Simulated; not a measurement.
# Ca (P6_3/mmc, 2 atoms in the cell): vibrational entropy S against temperature, fitted and tested on a withheld row

This is not the structure that Ca takes at ambient pressure and room temperature (fcc); it is a model or a phase of other conditions.

The database entry behind the starting cell lists a temperature of 723 K, so it need not match the best structure at ambient conditions.

System: Ca (P6_3/mmc, 2 atoms in the cell), 2 Ca in the cell. Cell as run: a = 3.848, b = 3.848, c = 6.355 Å, angles 90.0, 90.0, 120.0°, 2 atoms. From the study “Lattice dynamics of Ca (P6_3/mmc, 2 atoms in the cell)”.

Method: DFT PBEsol, scalar-relativistic, plane waves, PAW; PAW set soft_1. Settings shared by all rows: cutoff 420 eV, 12×12×8 k-mesh, 3×3×2 q-mesh, Methfessel-Paxton occupations, smearing width 0.2 eV, PAW set soft 1. These are harmonic frequencies at zero temperature: anharmonic shifts, linewidths and thermal expansion are left out.

Harmonic thermodynamic functions per atom, from the density of states. Interpolated from a 3×3×2 q mesh.

The table, with one value held back:

| temperature (K) | vibrational entropy S (J/mol-atom/K) |
| --- | --- |
| 0 | 0.00 |
| 50 | 5.56 |
| 100 | 16.67 |
| 200 | 31.94 |
| 300 | 41.65 |
| 400 | ? |
| 500 | 54.18 |
| 600 | 58.69 |
| 700 | 62.51 |
| 800 | 65.83 |
| 900 | 68.76 |
| 1000 | 71.38 |

**Question.** What vibrational entropy S should the row at temperature = 400 K hold? Fit a suitable law to the other rows.

**Law.** At high temperature the harmonic entropy is S = 3R [ln(T/θ₀) + 1] + b/T², with kθ₀ the geometric mean of ħω, so S − 3R ln T is a straight line in 1/T² (3R = 24.943 J/(mol K), T in K). Only rows from 300 K up are used. In symbols, S − 3R ln T = c0 + c1 (10⁴/T²), with vibrational entropy S in J/mol-atom/K.

**Fit.** Least squares on 7 rows: the means are 0.0338953 for 10⁴/T² and -100.852 for S − 3R ln T; the sums about the means are Sxx = 0.00758787 and Sxy = 0.0226617. So c1 = Sxy/Sxx = 2.9866 and c0 = -100.852 − c1 × 0.0338953 = -100.954.

```
temperature (K)    10⁴/T²  S − 3R ln T  computed     fit  computed − fit
            300   0.11111    -100.6217     41.65  41.650           0.000
            500      0.04    -100.8335     54.18  54.179           0.001
            600  0.027778    -100.8712     58.69  58.690           0.000
            700  0.020408    -100.8962     62.51  62.513          -0.003
            800  0.015625    -100.9069     65.83  65.830           0.000
            900  0.012346    -100.9149     68.76  68.758           0.002
           1000      0.01    -100.9229     71.38  71.379           0.001
```

The intercept is 3R (1 − ln θ₀), so θ₀ = exp(1 − c0/3R) = 156 K, or 108 cm⁻¹.

**Prediction.** At temperature = 400 K, 10⁴/T² = 0.0625, the fit gives S − 3R ln T = -100.7673, so the law predicts 48.680 J/mol-atom/K. The computed value is 48.68 J/mol-atom/K, within one unit of its last digit of the prediction. The row lies between fitted rows, so this is an interpolation.

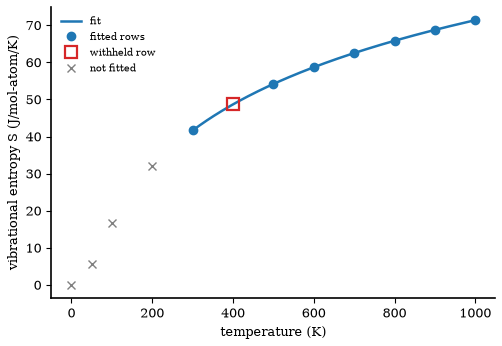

The rows, the fitted law and the withheld row.

Run time: 1.7 min on 4 threads of Arm Neoverse V2, shared host (DFPT phonons, PBEsol, Ca, 2 atoms, k-mesh 12×12×8, cutoff 420 eV, q-mesh 3×3×2).

[Logs are printed without paths, hosts, clocks, repeated set-up lines and the standing remarks that a program may print on its own settings, such as how far it seeks lower states.]

[Hosts, paths, dates, database ids (printed as entryN), source tags and the programs' standing remarks are cut or masked in the printed files.]
